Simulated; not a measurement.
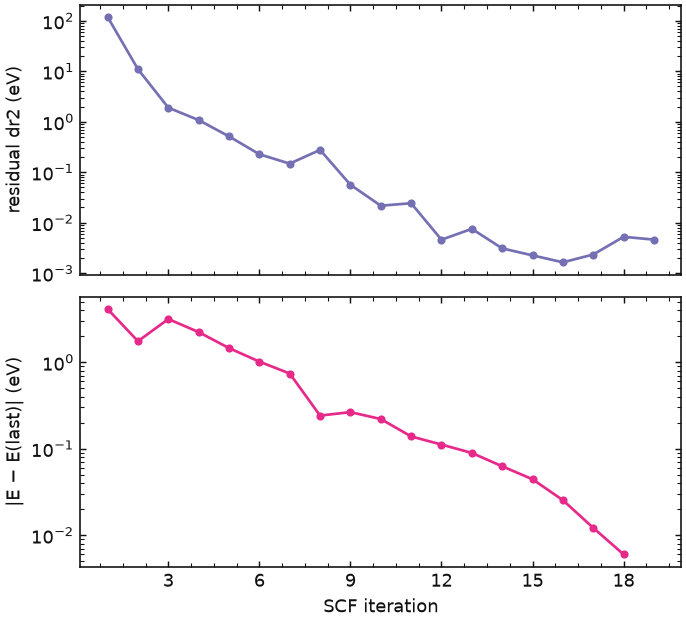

Plot: SCF iterations of a calculation: density residual dr2, distance of the Harris–Foulkes energy from its last value. Nd2CuO4 (I4/mmm, 7 atoms in the cell); DFT, LDA+U, PAW, plane waves, scalar-relativistic; cutoff 420 eV, 4×4×5 k-mesh, Fermi–Dirac smearing of 0.1 eV, collinear spins, U = 4 eV on Cu d and 6.5 eV on Nd f. Setting under test: whole orbital fillings typed (Nd1 3 up 1 down, Nd2 3 up 0 down, Cu3 4 up 5 down), symmetry off, no search for lower states. dr2 is the charge part; the magnetisation has a residual of its own.

It did not finish: the time limit cut it off after 19 iterations. The residual comes down slowly and unevenly, and has reached only 5 × 10⁻³ when the run stops. The program keeps the magnetisation out of the quasi-Newton mixer until iteration 6 and then restarts the mixer with it. From the first spectrum the program read the system as a metal and chose the Kerker preconditioner. The residual starts near 100 and ends near 5 × 10⁻³ eV.

Cost: the run behind this (7 atoms in its input) was stopped at its time limit after 97 s of wall time on 2 threads (processor not recorded). The program was a development build.
